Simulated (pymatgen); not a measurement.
# Reading strain from powder lines: CsFeO₂

CsFeO₂ in the cubic space group Fd3̄m, with a = 8.601 Å (computed by DFT). Kinematic patterns for X-rays of 1.2398 Å, computed for this cell and for copies with all axes scaled by −1.0 % and +2.0 %.

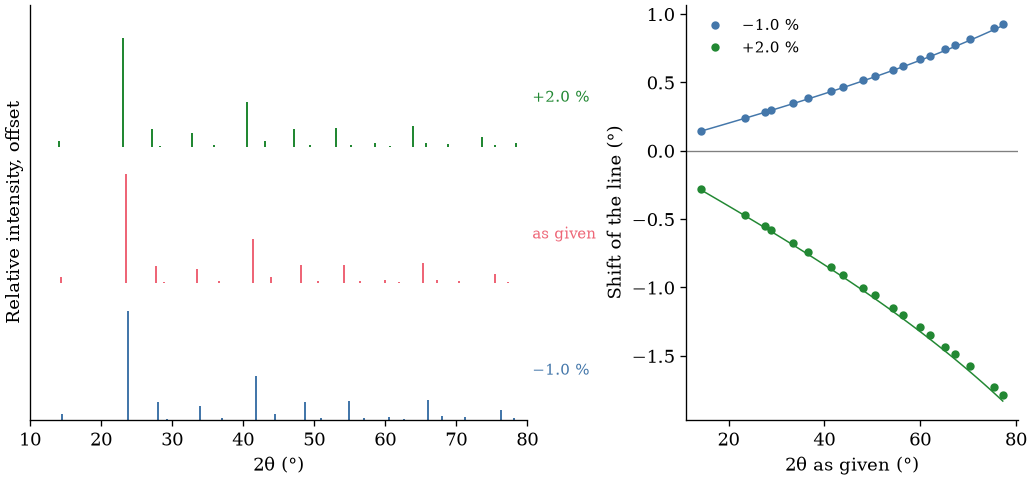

When every axis grows by 2.0 %, (111) at 14.34° moves by −0.28° and (751) at 77.24° by −1.78°. Differentiating Bragg's law gives Δ(2θ) = −2 tan θ · Δd/d (the curves on the right), so the same strain shifts lines at high angles most. That's why lattice constants are best taken from them. Whether CsFeO₂ takes this structure at room conditions isn't tested here.

What the underlying runs cost (pymatgen, X-ray powder pattern, CsFeO2): 3 runs, 2 to 2.1 s each, on 1 thread of Arm Neoverse V1, shared host.
